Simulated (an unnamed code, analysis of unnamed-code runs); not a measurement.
# ScOF (P2_1/c): the host for defect calculations, part 2 of 3

Aim: the runs on the perfect crystal ScOF (P2_1/c) that a defect calculation needs first.

unnamed code; plane-wave PAW DFT, PBEsol; single point of the host's primitive cell on a dense mesh (the session's first sound run).

So far: Set-up; Primitive cell on a dense mesh; Self-consistent run.

## (4) Defect free supercell relaxed from its symmetric sites

This cell, the one that will hold the defects, is built from the relaxed host. Its coarser k-points can move the atoms a little, so it is relaxed from the symmetric sites, as the reference for the test of stability.

This step: plane-wave PAW DFT, PBEsol; relaxation of the defect-free supercell from its symmetric sites (unnamed code).

File pristine.symmetric/input.yaml:

```yaml
crystal:
  lattice:
    - [-6.0530123986, 5.1244897808, 5.1408746418]
    - [4.2545133886, -5.1244897808, 5.1297128978]
    - [6.0530123986, 5.1244897808, -5.1408746418]
  atoms:
    - { symbol: Sc, position: [0.3800276225, 0.4898816905, 0.581874652] }
    - { symbol: Sc, position: [0.3800276225, 0.9898816905, 0.081874652] }
    - { symbol: Sc, position: [0.8800276225, 0.4898816905, 0.081874652] }
    - { symbol: Sc, position: [0.8800276225, 0.9898816905, 0.581874652] }
    - { symbol: Sc, position: [0.0919929615, 0.2601183095, 0.140145932] }
    - { symbol: Sc, position: [0.0919929615, 0.7601183095, 0.640145932] }
    - { symbol: Sc, position: [0.5919929615, 0.2601183095, 0.640145932] }
    - { symbol: Sc, position: [0.5919929615, 0.7601183095, 0.140145932] }
    - { symbol: Sc, position: [0.1199723775, 0.0101183095, 0.418125348] }
    - { symbol: Sc, position: [0.1199723775, 0.5101183095, 0.918125348] }
    - { symbol: Sc, position: [0.6199723775, 0.0101183095, 0.918125348] }
    - { symbol: Sc, position: [0.6199723775, 0.5101183095, 0.418125348] }
    - { symbol: Sc, position: [0.4080070385, 0.2398816905, 0.859854068] }
    - { symbol: Sc, position: [0.4080070385, 0.7398816905, 0.359854068] }
    - { symbol: Sc, position: [0.9080070385, 0.2398816905, 0.359854068] }
    - { symbol: Sc, position: [0.9080070385, 0.7398816905, 0.859854068] }
    - { symbol: O, position: [0.3790750909, 0.2778222115, 0.6449537593] }
    - { symbol: O, position: [0.3790750909, 0.7778222115, 0.1449537593] }
    - { symbol: O, position: [0.8790750909, 0.2778222115, 0.1449537593] }
    - { symbol: O, position: [0.8790750909, 0.7778222115, 0.6449537593] }
    - { symbol: O, position: [0.3671315478, 0.4721777885, 0.3512528794] }
    - { symbol: O, position: [0.3671315478, 0.9721777885, 0.8512528794] }
    - { symbol: O, position: [0.8671315478, 0.4721777885, 0.8512528794] }
    - { symbol: O, position: [0.8671315478, 0.9721777885, 0.3512528794] }
    - { symbol: O, position: [0.1209249091, 0.2221777885, 0.3550462407] }
    - { symbol: O, position: [0.1209249091, 0.7221777885, 0.8550462407] }
    - { symbol: O, position: [0.6209249091, 0.2221777885, 0.8550462407] }
    - { symbol: O, position: [0.6209249091, 0.7221777885, 0.3550462407] }
    - { symbol: O, position: [0.1328684522, 0.0278222115, 0.6487471206] }
    - { symbol: O, position: [0.1328684522, 0.5278222115, 0.1487471206] }
    - { symbol: O, position: [0.6328684522, 0.0278222115, 0.1487471206] }
    - { symbol: O, position: [0.6328684522, 0.5278222115, 0.6487471206] }
    - { symbol: F, position: [0.4931610473, 0.3008966403, 0.1349977646] }
    - { symbol: F, position: [0.4931610473, 0.8008966403, 0.6349977646] }
    - { symbol: F, position: [0.9931610473, 0.3008966403, 0.6349977646] }
    - { symbol: F, position: [0.9931610473, 0.8008966403, 0.1349977646] }
    - { symbol: F, position: [0.3341011243, 0.4491033597, 0.942264407] }
    - { symbol: F, position: [0.3341011243, 0.9491033597, 0.442264407] }
    - { symbol: F, position: [0.8341011243, 0.4491033597, 0.442264407] }
    - { symbol: F, position: [0.8341011243, 0.9491033597, 0.942264407] }
    - { symbol: F, position: [0.0068389527, 0.1991033597, 0.8650022354] }
    - { symbol: F, position: [0.0068389527, 0.6991033597, 0.3650022354] }
    - { symbol: F, position: [0.5068389527, 0.1991033597, 0.3650022354] }
    - { symbol: F, position: [0.5068389527, 0.6991033597, 0.8650022354] }
    - { symbol: F, position: [0.1658988757, 0.0508966403, 0.057735593] }
    - { symbol: F, position: [0.1658988757, 0.5508966403, 0.557735593] }
    - { symbol: F, position: [0.6658988757, 0.0508966403, 0.557735593] }
    - { symbol: F, position: [0.6658988757, 0.5508966403, 0.057735593] }
basis:
  ecutwfc: 700
  xc_grid: 2
hamiltonian:
  xc: pbesol
kpoints:
  mp_grid: { grid: [1, 1, 1] }
scf:
  occupations: { method: fermi_dirac, width: 0.01 }
  max_iter: 80
output:
  forces: true
relax:
  f_tol: 0.01
  max_steps: 60
  escape_saddle: false
checkpoint:
  write: "../pristine.symmetric.run"
  compress: false
  write_wavefunctions: false
  write_every: 100000
```

Command:

```bash
> dft run input.yaml --threads 4 --pin off --max-ram 7536MiB --backend cpu --events-out ev --progress --plain --runs-dir out
```

Numbers of over 12 decimals in the logs are rounded to 6 here.

Log:

```text
[... repeated set-up lines and file paths are left out, and long positions are rounded to six places ...]
[...]
Crystal: 48 atoms, lattice volume = 542.398 Å³
Basis set: ecut = 700 eV, 22833 PW (Γ), exchange–correlation on 180×150×180 points (8 copies of the dense FFT grid, shifted against one another)
Bands: 240, of which v1, the nominal top of the filled ones, is band 192 counted from 1 (191 counted from 0)
Symmetry: 16 space group operations
[...]
k-points: 1
[...]
SCF iter   1: F=—  HF=-55660.570516 eV  |F-HF|=—  |Δ(HF+E_count)|=         —  Δρ=1.64e-2  dr2=1.12e0  ethr=1.77e-3  ⟨swp⟩=6.0  Hψ=864  notcnv=0  defer=22
[...]
SCF iter   7: F=-55660.292403 eV  HF=-55660.292402 eV  |F-HF|=3.56e-7  |Δ(HF+E_count)|=   1.07e-5  Δρ=8.41e-6  dr2=4.73e-7  ethr=6.51e-10  ⟨swp⟩=4.0  Hψ=716  notcnv=0
SCF 1 converged in 7 iterations: F = -55660.292403 eV  dr2 = 4.73e-7
[...]
relax step   1: F+E_penalty+E_count = -55660.29240275 eV  Δ(F+E_penalty+E_count) = +0.000e0 eV  max|allowed force component| = 2.632e-2 eV/Å  Δτ_max = 0.0000 Å  (7 SCF iters, dr2 threshold 2.50e-6 eV, accepted)
[... the SCF cycles and remarks between the steps are left out from here to the last step ...]
relax step   2: F+E_penalty+E_count = -55660.29412309 eV  Δ(F+E_penalty+E_count) = -1.720e-3 eV  max|allowed force component| = 1.450e-2 eV/Å  Δτ_max = 0.0046 Å  (5 SCF iters, accepted)
relax step   3: F+E_penalty+E_count = -55660.29592624 eV  Δ(F+E_penalty+E_count) = -1.803e-3 eV  max|allowed force component| = 1.062e-2 eV/Å  Δτ_max = 0.0105 Å  (6 SCF iters, accepted)
SCF iter   1: F=—  HF=-55660.297268 eV  |F-HF|=—  |Δ(HF+E_count)|=         —  Δρ=1.50e-3  dr2=4.61e-3  ethr=1.21e-5  ⟨swp⟩=3.0  Hψ=423  notcnv=0  defer=39
[...]
SCF iter   6: F=-55660.296796 eV  HF=-55660.296796 eV  |F-HF|=5.14e-9  |Δ(HF+E_count)|=   3.04e-8  Δρ=2.60e-6  dr2=2.38e-8  ethr=2.60e-11  ⟨swp⟩=4.0  Hψ=699  notcnv=0
SCF 4 converged in 6 iterations: F = -55660.296796 eV  dr2 = 2.38e-8
relax step   4: F+E_penalty+E_count = -55660.29679555 eV  Δ(F+E_penalty+E_count) = -8.693e-4 eV  max|allowed force component| = 6.806e-3 eV/Å  Δτ_max = 0.0121 Å  (6 SCF iters, accepted)
SCF converged after 6 iterations
Free energy (F): -55660.296796 eV
[...]
Internal energy: -55660.296796 eV  (E = F + TS)
E sigma→0 (E₀):  -55660.296796 eV
Fermi energy:    9.762886 eV
[...]
--- Forces (eV/Å), atoms counted from 1 ---
  atom   1  Sc     0.00630436    -0.00680634     0.00288600
  atom   2  Sc     0.00630436    -0.00680634     0.00288600
  atom   3  Sc     0.00630436    -0.00680634     0.00288600
  atom   4  Sc     0.00630436    -0.00680634     0.00288600
  atom   5  Sc    -0.00630436    -0.00680634    -0.00288600
  atom   6  Sc    -0.00630436    -0.00680634    -0.00288600
  atom   7  Sc    -0.00630436    -0.00680634    -0.00288600
  atom   8  Sc    -0.00630436    -0.00680634    -0.00288600
  atom   9  Sc    -0.00630436     0.00680634    -0.00288600
  atom  10  Sc    -0.00630436     0.00680634    -0.00288600
  atom  11  Sc    -0.00630436     0.00680634    -0.00288600
  atom  12  Sc    -0.00630436     0.00680634    -0.00288600
  atom  13  Sc     0.00630436     0.00680634     0.00288600
  atom  14  Sc     0.00630436     0.00680634     0.00288600
  atom  15  Sc     0.00630436     0.00680634     0.00288600
  atom  16  Sc     0.00630436     0.00680634     0.00288600
  atom  17  O     -0.00660115     0.00401004    -0.00040511
  atom  18  O     -0.00660115     0.00401004    -0.00040511
  atom  19  O     -0.00660115     0.00401004    -0.00040511
  atom  20  O     -0.00660115     0.00401004    -0.00040511
  atom  21  O      0.00660115     0.00401004     0.00040511
  atom  22  O      0.00660115     0.00401004     0.00040511
  atom  23  O      0.00660115     0.00401004     0.00040511
  atom  24  O      0.00660115     0.00401004     0.00040511
  atom  25  O      0.00660115    -0.00401004     0.00040511
  atom  26  O      0.00660115    -0.00401004     0.00040511
  atom  27  O      0.00660115    -0.00401004     0.00040511
  atom  28  O      0.00660115    -0.00401004     0.00040511
  atom  29  O     -0.00660115    -0.00401004    -0.00040511
  atom  30  O     -0.00660115    -0.00401004    -0.00040511
  atom  31  O     -0.00660115    -0.00401004    -0.00040511
  atom  32  O     -0.00660115    -0.00401004    -0.00040511
  atom  33  F     -0.00525310    -0.00211622    -0.00104766
  atom  34  F     -0.00525310    -0.00211622    -0.00104766
  atom  35  F     -0.00525310    -0.00211622    -0.00104766
  atom  36  F     -0.00525310    -0.00211622    -0.00104766
  atom  37  F      0.00525310    -0.00211622     0.00104766
  atom  38  F      0.00525310    -0.00211622     0.00104766
  atom  39  F      0.00525310    -0.00211622     0.00104766
  atom  40  F      0.00525310    -0.00211622     0.00104766
  atom  41  F      0.00525310     0.00211622     0.00104766
  atom  42  F      0.00525310     0.00211622     0.00104766
  atom  43  F      0.00525310     0.00211622     0.00104766
  atom  44  F      0.00525310     0.00211622     0.00104766
  atom  45  F     -0.00525310     0.00211622    -0.00104766
  atom  46  F     -0.00525310     0.00211622    -0.00104766
  atom  47  F     -0.00525310     0.00211622    -0.00104766
  atom  48  F     -0.00525310     0.00211622    -0.00104766
  max |Σ_I F_I| component: 5.64e-18 eV/Å
--- Relaxed structure (4 steps of the walk, 4 accepted, 0 SCFs on fresh bases) ---
  F+E_penalty+E_count = -55660.29679555 eV   max|allowed force component| = 6.806e-3 eV/Å
  atoms:
    - { symbol: Sc, position: [0.379994, 0.489966, 0.581915] }
    - { symbol: Sc, position: [0.379994, 0.989966, 0.081915] }
    - { symbol: Sc, position: [0.879994, 0.489966, 0.081915] }
    - { symbol: Sc, position: [0.879994, 0.989966, 0.581915] }
    - { symbol: Sc, position: [0.091950, 0.260034, 0.140028] }
    - { symbol: Sc, position: [0.091950, 0.760034, 0.640028] }
    - { symbol: Sc, position: [0.591950, 0.260034, 0.640028] }
    - { symbol: Sc, position: [0.591950, 0.760034, 0.140028] }
    - { symbol: Sc, position: [0.120006, 0.010034, 0.418085] }
    - { symbol: Sc, position: [0.120006, 0.510034, 0.918085] }
    - { symbol: Sc, position: [0.620006, 0.010034, 0.918085] }
    - { symbol: Sc, position: [0.620006, 0.510034, 0.418085] }
    - { symbol: Sc, position: [0.408050, 0.239966, 0.859972] }
    - { symbol: Sc, position: [0.408050, 0.739966, 0.359972] }
    - { symbol: Sc, position: [0.908050, 0.239966, 0.359972] }
    - { symbol: Sc, position: [0.908050, 0.739966, 0.859972] }
    - { symbol: O, position: [0.379263, 0.278357, 0.645342] }
    - { symbol: O, position: [0.379263, 0.778357, 0.145342] }
    - { symbol: O, position: [0.879263, 0.278357, 0.145342] }
    - { symbol: O, position: [0.879263, 0.778357, 0.645342] }
    - { symbol: O, position: [0.366986, 0.471643, 0.350907] }
    - { symbol: O, position: [0.366986, 0.971643, 0.850907] }
    - { symbol: O, position: [0.866986, 0.471643, 0.850907] }
    - { symbol: O, position: [0.866986, 0.971643, 0.350907] }
    - { symbol: O, position: [0.120737, 0.221643, 0.354658] }
    - { symbol: O, position: [0.120737, 0.721643, 0.854658] }
    - { symbol: O, position: [0.620737, 0.221643, 0.854658] }
    - { symbol: O, position: [0.620737, 0.721643, 0.354658] }
    - { symbol: O, position: [0.133014, 0.028357, 0.649093] }
    - { symbol: O, position: [0.133014, 0.528357, 0.149093] }
    - { symbol: O, position: [0.633014, 0.028357, 0.149093] }
    - { symbol: O, position: [0.633014, 0.528357, 0.649093] }
    - { symbol: F, position: [0.489687, 0.299689, 0.133909] }
    - { symbol: F, position: [0.489687, 0.799689, 0.633909] }
    - { symbol: F, position: [0.989687, 0.299689, 0.633909] }
    - { symbol: F, position: [0.989687, 0.799689, 0.133909] }
    - { symbol: F, position: [0.334220, 0.450311, 0.939998] }
    - { symbol: F, position: [0.334220, 0.950311, 0.439998] }
    - { symbol: F, position: [0.834220, 0.450311, 0.439998] }
    - { symbol: F, position: [0.834220, 0.950311, 0.939998] }
    - { symbol: F, position: [0.010313, 0.200311, 0.866091] }
    - { symbol: F, position: [0.010313, 0.700311, 0.366091] }
    - { symbol: F, position: [0.510313, 0.200311, 0.366091] }
    - { symbol: F, position: [0.510313, 0.700311, 0.866091] }
    - { symbol: F, position: [0.165780, 0.049689, 0.060002] }
    - { symbol: F, position: [0.165780, 0.549689, 0.560002] }
    - { symbol: F, position: [0.665780, 0.049689, 0.560002] }
    - { symbol: F, position: [0.665780, 0.549689, 0.060002] }
```

Elapsed: 8.9 s, on 4 threads of Intel Xeon 6975P-C (Granite Rapids), shared host; peak memory 1.4 GiB.

Step by step:

| step | energy less that of the first step (eV) | largest force component (eV/Å) |
| --- | --- | --- |
| 1 | 0.0000 | 0.0263 |
| 2 | -0.0017 | 0.0145 |
| 3 | -0.0035 | 0.0106 |
| 4 | -0.0044 | 0.0068 |

Forces are held to the 16 operations that the run works with; a distortion that breaks them can't arise in this run.

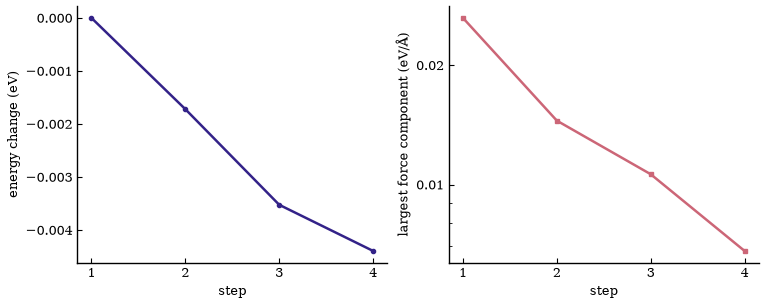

Energy and largest force along the relaxation.

The atoms that moved most (Å):

| atom | dx | dy | dz | length |
| --- | --- | --- | --- | --- |
| F34 | 0.009 | -0.017 | -0.018 | 0.027 |
| F38 | -0.009 | -0.017 | 0.018 | 0.027 |
| F43 | -0.009 | 0.017 | 0.018 | 0.027 |
| F47 | 0.009 | 0.017 | -0.018 | 0.027 |
| F33 | 0.009 | -0.017 | -0.018 | 0.027 |
| F42 | -0.009 | 0.017 | 0.018 | 0.027 |
| F36 | 0.009 | -0.017 | -0.018 | 0.027 |
| F45 | 0.009 | 0.017 | -0.018 | 0.027 |

(Continued in part 3 of 3.)

[Logs are printed without paths, hosts, clocks, repeated set-up lines and the standing remarks that a program may print on its own settings, such as how far it seeks lower states.]

[Hosts, paths, dates, database ids (printed as entryN), source tags and the programs' standing remarks are cut or masked in the printed files.]

[Runs of the host that timed out are not shown.]

[For some hosts the program warned that the k-mesh of the response run may be too coarse for force constants and the static dielectric constant; such warnings are not always shown.]
